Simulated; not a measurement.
## Single-point calculation of GdLuAl4

System: GdLuAl4 (F-43m, 6 atoms in the cell).
Method: DFT PBEsol, scalar-relativistic, plane waves, PAW, spin-polarised.

The structure derives from a Materials Project entry. Figures and captions count atoms from 1; the log counts them from 0 in places.

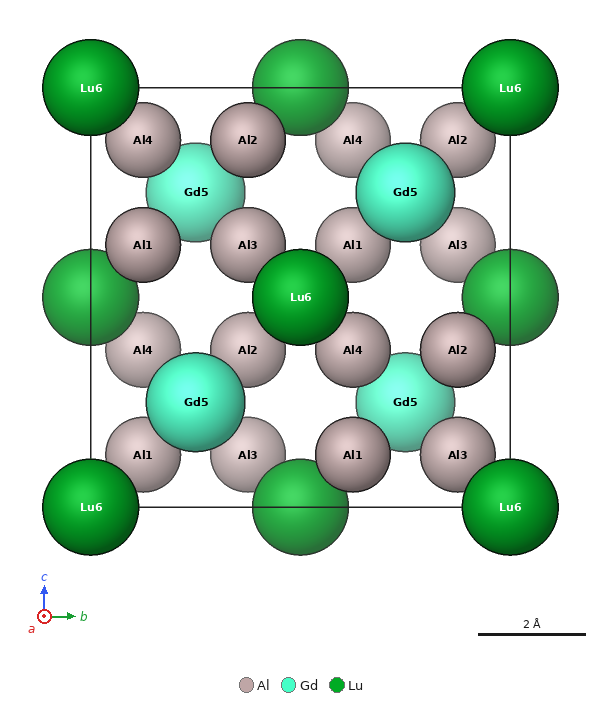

Fig. 1: The structure (spheres-only view of the cell 4 times as large as that of the calculation, set on its symmetry axes, along the a axis; atoms are numbered from 1 in the order of the input). An atom can appear more than once, as a periodic image.

Input
```yaml
crystal:
  lattice:
    - [0.0, 3.92734033, 3.92734033]
    - [3.92734033, 0.0, 3.92734033]
    - [3.92734033, 3.92734033, 0.0]
  atoms:
    - { symbol: Al, position: [0.62503867, 0.12488399, 0.62503867] }
    - { symbol: Al, position: [0.62503867, 0.62503867, 0.12488399] }
    - { symbol: Al, position: [0.62503867, 0.62503867, 0.62503867] }
    - { symbol: Al, position: [0.12488399, 0.62503867, 0.62503867] }
    - { symbol: Gd, position: [0.25, 0.25, 0.25], spin: 7.0 }
    - { symbol: Lu, position: [0.0, 0.0, 0.0] }
basis:
  ecutwfc: 420
kpoints:
  mp_grid: { grid: [4, 4, 4] }
hamiltonian:
  xc: pbesol
scf:
  occupations: { method: gaussian, width: 0.1 }
  lower_state_search: "off"
output:
  forces: true
  stress: true
  eigenvalues: true
  populations: true
  hubbard: { sites: [{ species: Gd, l: f }] }
magnetization:
  spin_polarized: true
```

Run as:
```bash
dft run input.yaml --threads 8 --pin off --max-ram 14336MiB --backend cpu --events-out ev --progress --plain --runs-dir out
```

Output
```
Gd: projections on atomic orbitals take those of the free atom [Kr 4d10] 4f7 5s2 5p6 5d1 6s2, of charge +0.00 (hamiltonian.pseudopotentials.projection_atoms); the dataset's partial waves leave at most 2.5e-4 of an orbital's norm unspanned inside its sphere
Lu: projections on atomic orbitals take those of the free atom [Kr 4d10] 4f14 5s2 5p6 5d1 6s2, of charge +0.00 (hamiltonian.pseudopotentials.projection_atoms); the dataset's partial waves leave at most 5.1e-5 of an orbital's norm unspanned inside its sphere
Engine: dft, x86_64-unknown-linux-gnu
Pseudopotentials: kind: paw
Pseudopotential: Al, paw, valence charge 3, recommended cutoff 420 eV (normal), Al.paw
Pseudopotential: Gd, paw, valence charge 18, recommended cutoff 420 eV (normal), Gd.paw
Pseudopotential: Lu, paw, valence charge 25, recommended cutoff 420 eV (normal), Lu.paw
Functional definition: PBEsol
  exchange = pbesol_x
  correlation = pbesol_c
Crystal: 6 atoms, lattice volume = 121.151 Å³
Basis set: ecut = 420 eV, 2421 PW (Γ), exchange–correlation on 80×80×80 points (8 copies of the dense FFT grid, shifted against one another)
Bands: 38, of which v1, the nominal top of the filled ones, is band 28 counted from 1 (27 counted from 0)
Symmetry: 24 space group operations
Space group: F-43m (ITA 216), of the structure as read, at distance tolerance 4.9e-5 Å
Magnetic group: BNS 216.74 (UNI 1576), of the structure as read, at distance tolerance 4.9e-5 Å
k-points: 8 of 64 (time reversal used)
Non-local potential: Al, projectors of the file, l = 0: 2, l = 1: 2, l = 2: 1
Non-local potential: Gd, projectors of the file, l = 0: 3, l = 1: 2, l = 2: 2, l = 3: 3
Non-local potential: Lu, projectors of the file, l = 0: 3, l = 1: 2, l = 2: 2, l = 3: 3
PAW form: soft (Blöchl's): semilocal exchange-correlation on the pseudo side does not see the compensation charge
PAW frozen core: Al, regenerated for the run's functional, and the local potential with it (the file was generated under x = pbe(κ = 0.804, μ = 0.2195149727645171), c = pbe(β = 0.06672455060314922))
PAW frozen core: Gd, regenerated for the run's functional, and the local potential with it (the file was generated under x = pbe(κ = 0.804, μ = 0.2195149727645171), c = pbe(β = 0.06672455060314922))
PAW frozen core: Lu, regenerated for the run's functional, and the local potential with it (the file was generated under x = pbe(κ = 0.804, μ = 0.2195149727645171), c = pbe(β = 0.06672455060314922))
PAW one-centre angular grid: Al, 110 points (default); XC on 64 Gauss nodes
PAW one-centre angular grid: Gd, 590 points (default); XC on 64 Gauss nodes
PAW one-centre angular grid: Lu, 590 points (default); XC on 64 Gauss nodes
Initial density: superposition of atomic densities (chi_scale 0.1, normalization cell)
Starting moments: Σ|m| = 7 μB on 1 of 6 sites
Initial wavefunctions: pseudopotential atomic-orbital guess
Functional: x = pbesol(κ = 0.804, μ = 0.12345679012345678), c = pbesol(β = 0.046)
SCF iter   1: F=—  HF=-25938.898191 eV  |F-HF|=—  |Δ(HF+E_count)|=         —  Δρ=1.55e-1 (↑1.17e-1 ↓1.55e-1)  dr2=2.88e0  dr2_m=2.03e1  M=7.742 μB ∫|m|=7.913 μB  β_m=1.00  ethr=3.10e-3  ⟨swp⟩=8.6  Hψ=2902  notcnv=0
preconditioner: auto → Kerker (q_TF=auto, 2.392 Å⁻¹)  [metal: Δε(μ)=0.035 eV  Ē_g=7.428 eV  σ=0.100 eV  W_gap=0.19  n_scr=26 (ndim 8)  ℏωp=22.6 eV  f_vac=0.000  D(μ)=1.26/eV (n_scr^D=0)]
spin=Collinear: Kerker preconditioning applied to the charge; magnetization (m = ρ↑ − ρ↓) channel mixes plain (no charge-response kernel on spin).
SCF iter   2: F=—  HF=-25935.015957 eV  |F-HF|=—  |Δ(HF+E_count)|=    3.88e0  Δρ=1.13e-2 (↑1.13e-2 ↓1.06e-2)  dr2=7.50e-1  dr2_m=3.08e-2  M=7.301 μB ∫|m|=7.505 μB  β_m=0.30  ethr=3.10e-3  ⟨swp⟩=3.1  Hψ=1390  notcnv=0  defer=51
SCF iter   3: F=—  HF=-25938.180380 eV  |F-HF|=—  |Δ(HF+E_count)|=    3.16e0  Δρ=2.12e-2 (↑7.48e-3 ↓2.12e-2)  dr2=9.07e-1  dr2_m=1.04e-1  M=7.545 μB ∫|m|=7.759 μB  β_m=1.00  ethr=1.36e-3  ⟨swp⟩=3.7  Hψ=1345  notcnv=0  defer=43
SCF iter   4: F=—  HF=-25939.118775 eV  |F-HF|=—  |Δ(HF+E_count)|=   9.38e-1  Δρ=3.21e-3 (↑3.21e-3 ↓3.16e-3)  dr2=6.66e-2  dr2_m=4.10e-4  M=7.456 μB ∫|m|=7.667 μB  β_m=0.30  ethr=1.36e-3  ⟨swp⟩=3.1  Hψ=1156  notcnv=0  defer=42
SCF iter   5: F=—  HF=-25939.959602 eV  |F-HF|=—  |Δ(HF+E_count)|=   8.41e-1  Δρ=1.98e-3 (↑1.71e-3 ↓1.98e-3)  dr2=1.55e-2  dr2_m=7.58e-4  M=7.430 μB ∫|m|=7.633 μB  β_m=0.30  ethr=1.21e-4  ⟨swp⟩=2.4  Hψ=1165  notcnv=0  defer=45
SCF iter   6: F=—  HF=-25940.368417 eV  |F-HF|=—  |Δ(HF+E_count)|=   4.09e-1  Δρ=2.22e-3 (↑7.71e-4 ↓2.22e-3)  dr2=6.85e-3  dr2_m=1.41e-3  M=7.418 μB ∫|m|=7.613 μB  β_m=0.30  ethr=2.81e-5  ⟨swp⟩=2.5  Hψ=1124  notcnv=0  defer=45
SCF iter   7: F=—  HF=-25940.571861 eV  |F-HF|=—  |Δ(HF+E_count)|=   2.03e-1  Δρ=1.07e-3 (↑1.07e-3 ↓8.87e-4)  dr2=6.74e-4  dr2_m=8.30e-4  M=7.426 μB ∫|m|=7.620 μB  β_m=1.00  ethr=1.25e-5  ⟨swp⟩=2.2  Hψ=1190  notcnv=0  defer=45
SCF iter   8: F=—  HF=-25940.669589 eV  |F-HF|=—  |Δ(HF+E_count)|=   9.77e-2  Δρ=6.45e-4 (↑2.12e-4 ↓6.45e-4)  dr2=5.53e-4  dr2_m=1.49e-4  M=7.419 μB ∫|m|=7.608 μB  β_m=1.00  ethr=1.23e-6  ⟨swp⟩=2.5  Hψ=1090  notcnv=0  defer=45
SCF iter   9: F=—  HF=-25940.717496 eV  |F-HF|=—  |Δ(HF+E_count)|=   4.79e-2  Δρ=6.00e-4 (↑4.32e-4 ↓6.00e-4)  dr2=1.17e-3  dr2_m=1.65e-5  M=7.416 μB ∫|m|=7.604 μB  β_m=1.00  ethr=1.01e-6  ⟨swp⟩=2.1  Hψ=1071  notcnv=0  defer=45
SCF iter  10: F=—  HF=-25940.742711 eV  |F-HF|=—  |Δ(HF+E_count)|=   2.52e-2  Δρ=3.23e-4 (↑2.98e-4 ↓3.23e-4)  dr2=4.43e-4  dr2_m=2.86e-6  M=7.415 μB ∫|m|=7.603 μB  β_m=0.30  ethr=1.01e-6  ⟨swp⟩=2.0  Hψ=986  notcnv=0  defer=45
Mixer restart at iter 10: flushing history
spin-set hold released at iteration 10 (site moments contracting): the magnetisation degrees of freedom join the quasi-Newton model from the next iteration; the mixer history was flushed
SCF iter  11: F=—  HF=-25940.755741 eV  |F-HF|=—  |Δ(HF+E_count)|=   1.30e-2  Δρ=1.88e-4 (↑1.72e-4 ↓1.88e-4)  dr2=1.49e-4  dr2_m=4.52e-6  M=7.414 μB ∫|m|=7.602 μB  β_m=0.65  ethr=8.06e-7  ⟨swp⟩=2.2  Hψ=943  notcnv=0  defer=45
SCF iter  12: F=—  HF=-25940.769244 eV  |F-HF|=—  |Δ(HF+E_count)|=   1.35e-2  Δρ=5.11e-4 (↑3.47e-4 ↓5.11e-4)  dr2=9.34e-4  dr2_m=1.41e-5  M=7.416 μB ∫|m|=7.604 μB  β_m=0.51  ethr=2.71e-7  ⟨swp⟩=2.1  Hψ=1072  notcnv=0  defer=45
SCF iter  13: F=—  HF=-25940.768923 eV  |F-HF|=—  |Δ(HF+E_count)|=   3.21e-4  Δρ=8.30e-5 (↑5.91e-5 ↓8.30e-5)  dr2=2.23e-5  dr2_m=2.09e-6  M=7.414 μB ∫|m|=7.601 μB  β_m=0.73  ethr=2.71e-7  ⟨swp⟩=2.4  Hψ=1188  notcnv=0  defer=45
SCF iter  14: F=—  HF=-25940.768921 eV  |F-HF|=—  |Δ(HF+E_count)|=   1.40e-6  Δρ=3.22e-5 (↑3.22e-5 ↓2.69e-5)  dr2=3.31e-6  dr2_m=3.93e-7  M=7.414 μB ∫|m|=7.601 μB  β_m=0.80  ethr=4.05e-8  ⟨swp⟩=2.0  Hψ=934  notcnv=0  defer=46
SCF iter  15: F=—  HF=-25940.768922 eV  |F-HF|=—  |Δ(HF+E_count)|=   4.60e-7  Δρ=1.63e-5 (↑1.63e-5 ↓1.54e-5)  dr2=7.21e-7  dr2_m=6.82e-8  M=7.414 μB ∫|m|=7.601 μB  β_m=0.65  ethr=6.01e-9  ⟨swp⟩=2.8  Hψ=1070  notcnv=0  defer=46
SCF iter  16: F=—  HF=-25940.768921 eV  |F-HF|=—  |Δ(HF+E_count)|=   7.99e-7  Δρ=1.68e-5 (↑4.07e-6 ↓1.68e-5)  dr2=3.05e-7  dr2_m=8.70e-8  M=7.414 μB ∫|m|=7.601 μB  β_m=0.81  ethr=1.31e-9  ⟨swp⟩=3.0  Hψ=1106  notcnv=0  defer=46
SCF iter  17: F=-25940.768921 eV  HF=-25940.768921 eV  |F-HF|=2.03e-8  |Δ(HF+E_count)|=   1.18e-7  Δρ=2.94e-6 (↑1.15e-6 ↓2.94e-6)  dr2=1.52e-8  dr2_m=1.49e-9  M=7.414 μB ∫|m|=7.601 μB  ethr=1.82e-10  ⟨swp⟩=13.7  Hψ=3954  notcnv=0
SCF 1 converged in 17 iterations: F = -25940.768921 eV  dr2 = 1.52e-8
  greatest PAW one-centre occupation: 0.998 electrons in one spin orbital (limit 2), on the Gd atom at site 4 (counted from 0), in its partial waves of l = 0
```

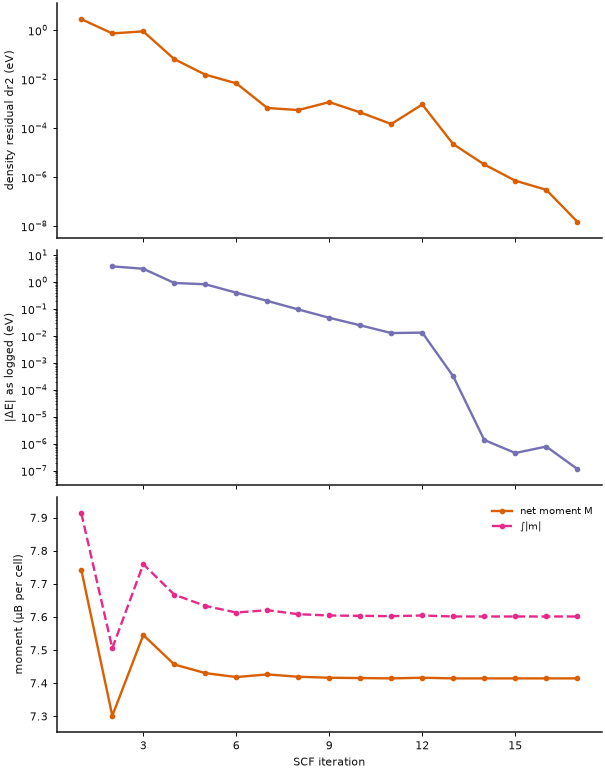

Fig. 2: Convergence of the self-consistent field: density residual dr2, size of the energy change and magnetic moment against the SCF iteration. The residual falls unevenly and jumps up by a factor of two or more 2 times on the way down. The net moment goes from 7.7 to 7.4 μB per cell.

```
SCF converged after 17 iterations
Magnetization: 7.4139 μB (31.2070 up, 23.7930 down)
Absolute magnetization: 7.6013 μB (∫|ρ↑−ρ↓|, with the PAW one-centre terms)
Spin contamination: 0.0663 ħ² per cell (⟨S²⟩ above its minimum at these occupations)
Per-site moments (μB) at R_I (Å): [(-0.006642612675114627, 1.145178321992989), (-0.006642612675115481, 1.145178321992989), (-0.0066426126751144045, 1.145178321992989), (-0.006642612675115095, 1.145178321992989), (7.141467395605039, 1.3432939562936113), (0.045576436467613154, 1.343218401798878)]
Free energy (F): -25940.768921 eV
Harris-Foulkes:  -25940.768921 eV  (|F-HF|=2.03e-8)
Internal energy: -25940.749988 eV  (E = F + TS)
E sigma→0 (E₀):  -25940.759455 eV
Entropy (-TS):   -0.018933 eV (-3.156 meV/atom)
Fermi energy:    10.833254 eV
--- Per-component energies (eV) ---
  E_band       = -53.495035
  E_kinetic    = 915.226125
  E_local      = -10708.773686  (includes V_loc(G=0)·N_el)
  E_nonlocal   = 913.701247
  E_hartree    = 4611.962595
  E_xc         = -606.511903
  E_vxc        = -627.583393  (∫ρ·V_xc dr)
  E_paw        = -15420.674532  (= ΣΔE_a)
  E_vpaw       = 230.013657  (= ΣTr[D̂ρ^β])
  E_aug_tail   = 0.000024  (compensation charges beyond the density's cutoff)
  E_ewald      = -5647.609753
  E_core_change = 1.929895  (= ΣΔE_core)
  E_smearing   = -0.018933  (= −TS)
  E_closure    = 0.000000  (closes the sum)
  Σ components = -25940.768921   (vs F -25940.768921, Δ=0.00e0)
--- Forces (eV/Å), atoms counted from 1 ---
  atom   1  Al    -0.02177140     0.02177140    -0.02177140
  atom   2  Al    -0.02177140    -0.02177140     0.02177140
  atom   3  Al     0.02177140     0.02177140     0.02177140
  atom   4  Al     0.02177140    -0.02177140    -0.02177140
  atom   5  Gd     0.00000000     0.00000000    -0.00000000
  atom   6  Lu    -0.00000000     0.00000000     0.00000000
  max |Σ_I F_I| component: 4.16e-17 eV/Å
--- Stress (GPa, compression-positive) ---
       -2.644471       0.000000      -0.000000
        0.000000      -2.644471       0.000000
       -0.000000       0.000000      -2.644471
  P = ⅓ Tr σ = -2.6445 GPa (-26.445 kbar)
--- Band table (eV; the first three rows and the last of 16) ---
  k-point 0 ↑: bands = ["-45.3544", "-33.9976", "-16.0524", "-16.0524", "-16.0524", "-11.4687", "-11.4687", "-11.4687", "1.4589", "5.8292", "5.8368", "5.8368", "5.8368", "5.8482", "5.8482", "5.8482", "6.3465", "6.3861", "6.3861", "6.3861", "6.4244", "6.4244", "6.4244", "7.1195", "8.0163", "8.0163", "8.0163", "8.3948", "8.3948", "8.3948", "8.6353", "8.6353", "10.7790", "13.2464", "13.2464", "13.2464", "14.7794", "14.7794"]
  k-point 1 ↑: bands = ["-45.3544", "-33.9976", "-16.0533", "-16.0531", "-16.0531", "-11.4742", "-11.4682", "-11.4682", "1.9338", "5.3351", "5.8385", "5.8385", "5.8385", "5.8461", "5.8461", "5.8485", "5.8822", "6.3920", "6.3937", "6.3937", "6.4112", "6.4112", "6.4245", "6.4368", "7.2794", "7.2794", "7.4283", "8.6757", "8.6757", "9.7676", "9.7676", "10.0948", "11.7406", "12.5520", "13.2620", "13.2620", "13.7793", "13.7793"]
  k-point 2 ↑: bands = ["-45.3544", "-33.9976", "-16.0543", "-16.0537", "-16.0537", "-11.4794", "-11.4677", "-11.4677", "2.8578", "3.8843", "5.8366", "5.8366", "5.8399", "5.8442", "5.8480", "5.8480", "5.8488", "6.3730", "6.3888", "6.3888", "6.4092", "6.4143", "6.4143", "6.4247", "6.9390", "6.9390", "7.3216", "9.0641", "9.0641", "10.0728", "10.4696", "10.4696", "12.6678", "12.6678", "12.8138", "13.9631", "13.9631", "14.0400"]
  k-point 7 ↓: bands = ["-45.3403", "-30.8905", "-16.0339", "-16.0329", "-16.0297", "-9.1902", "-9.1844", "-9.1771", "3.6246", "3.7094", "5.8002", "5.8300", "5.8471", "5.8504", "5.8513", "5.8536", "5.8558", "6.0726", "6.1737", "8.8502", "9.2052", "9.3661", "9.7146", "11.0442", "11.3661", "11.4967", "11.5226", "11.5629", "11.5788", "11.5818", "11.5879", "11.8238", "12.2989", "12.4181", "13.4115", "13.4488", "14.0743", "14.2511"]
--- Löwdin populations: 6 sites ---
  site symbol       q [e]    m [muB]
     0     Al      3.0808    -0.0084
     1     Al      3.0808    -0.0084
     2     Al      3.0808    -0.0084
     3     Al      3.0808    -0.0084
     4     Gd     17.8197     7.3753
     5     Lu     24.6896     0.0690
  spilling = 0.003048 (of n_electrons = 55.000000)
--- Occupation matrices: 1 shell (Löwdin-built; ε = 2.00e-2, provisional) ---
  Gd4 f_4F: site group Td (-43m)
  Gd4 f_4F up     Tr n = 6.9897  λ = 0.998 0.998 0.998 0.998 0.999 0.999 0.999  [7× z3 0.14 (T1 0.43) T1(0.43)]
  Gd4 f_4F dn     Tr n = 0.1087  λ = 0.007 0.016 0.016 0.016 0.018 0.018 0.018  [7× z3 0.14 (T1 0.43) T1(0.43)]
  Tr n, λ and their labels are of the run-group-symmetrised matrices; stabiliser: 24 of 48 elements of G0×{1,Θ} (closed), max defect 3.9e-15 at τ = 4.2e-3
```

File populations.tsv
```
# site	symbol	l	j	q_up	q_dn
# orbitals = lowdin
# n_electrons = 55.000000
# spilling = 0.003048
# projection_atom_Gd: [Kr 4d10] 4f7 5s2 5p6 5d1 6s2
# projection_atom_Lu: [Kr 4d10] 4f14 5s2 5p6 5d1 6s2
0	Al	0_3S	-	0.412750	0.427874
0	Al	1_3P	-	1.123430	1.116716
1	Al	0_3S	-	0.412750	0.427874
1	Al	1_3P	-	1.123430	1.116716
2	Al	0_3S	-	0.412750	0.427874
2	Al	1_3P	-	1.123430	1.116716
3	Al	0_3S	-	0.412750	0.427874
3	Al	1_3P	-	1.123430	1.116716
4	Gd	0_5S	-	0.969489	0.973076
4	Gd	0_6S	-	0.219901	0.190042
4	Gd	1_5P	-	2.984935	2.973587
4	Gd	2_5D	-	1.433486	0.976807
4	Gd	3_4F	-	6.989695	0.108652
5	Lu	0_5S	-	0.987096	0.986933
5	Lu	0_6S	-	0.238386	0.233223
5	Lu	1_5P	-	2.990447	2.988763
5	Lu	2_5D	-	1.169719	1.108054
5	Lu	3_4F	-	6.993647	6.993330
```

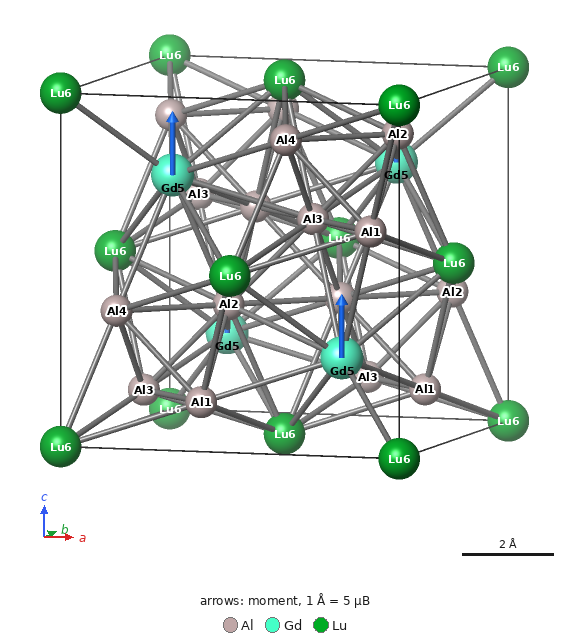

Fig. 3: Magnetic moments of the sites as blue arrows (ball-and-stick view of the cell 4 times as large as that of the calculation, set on its symmetry axes, seen slightly off an axis; atoms are numbered from 1 in the order of the input); small moments hardly show. The run is collinear, so the axis drawn is arbitrary. Site moments: Gd5 (7.14 μB). They are counted near the atoms and needn't add up to the moment of the cell.

Key numbers

| quantity | value |
| --- | --- |
| outcome | converged |
| space group (tolerance 0.01 Å) | F-43m (216) |
| electrons treated | 55 |
| free energy | −25940.7689 eV |
| Fermi energy | 10.833 eV |
| gap on the k-point mesh | none (metallic) |
| net moment of the cell | 7.41 μB |
| integrated absolute moment | 7.60 μB |
| pressure | −2.64 GPa |
| largest force (length of the vector) | 0.038 eV/Å |
| hardware | 8 threads of Intel Xeon (Granite Rapids), 32 GiB of memory available, shared host |
| wall time | 2.2 s (CPU time 11 s) |
| peak memory | 0.62 GiB |

Notes

The electronic state found may not be the lowest one.
